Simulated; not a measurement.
# O vacancy in SnO₂: how the atoms around it move

An O vacancy in SnO₂, a crystal with space group Pnnm: charge state +2, in a supercell of 47 atoms. The atoms were relaxed with r²SCAN.

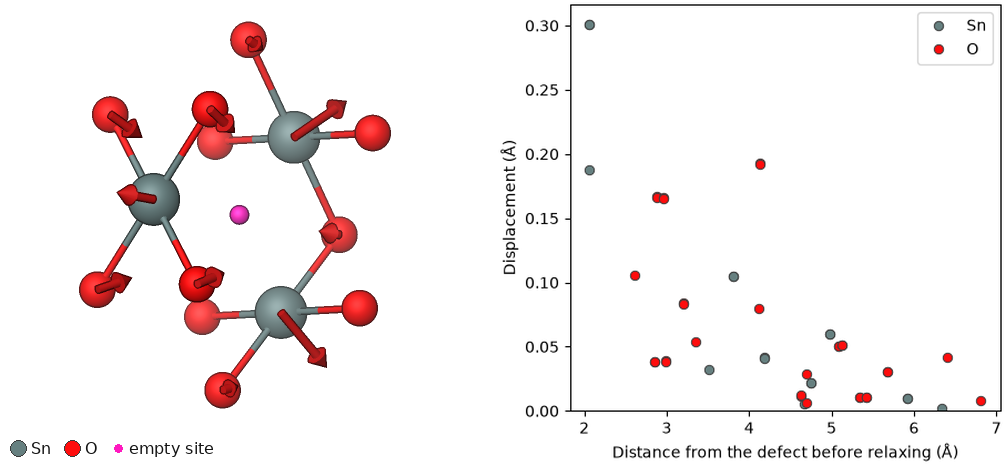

Left: the surroundings of the defect before relaxing, with arrows 5 times as long as the displacements. Right: how far each atom moves.

The nearest neighbours of the empty site are three Sn. Their distance from it grows from 2.07 to 2.32 Å on average. They don't all do so alike: afterwards they lie between 2.25 and 2.36 Å away. The largest displacement is 0.30 Å; beyond 3.4 Å, half the shortest distance between a defect and its periodic image, no atom moves by more than 0.20 Å.

Measured cost: 68 s on 4 threads of Arm Neoverse V2, shared host (relaxation of atoms, r2SCAN, Sn16O31, 47 atoms, charge +2, k-mesh 1×1×1, cutoff 500 eV).
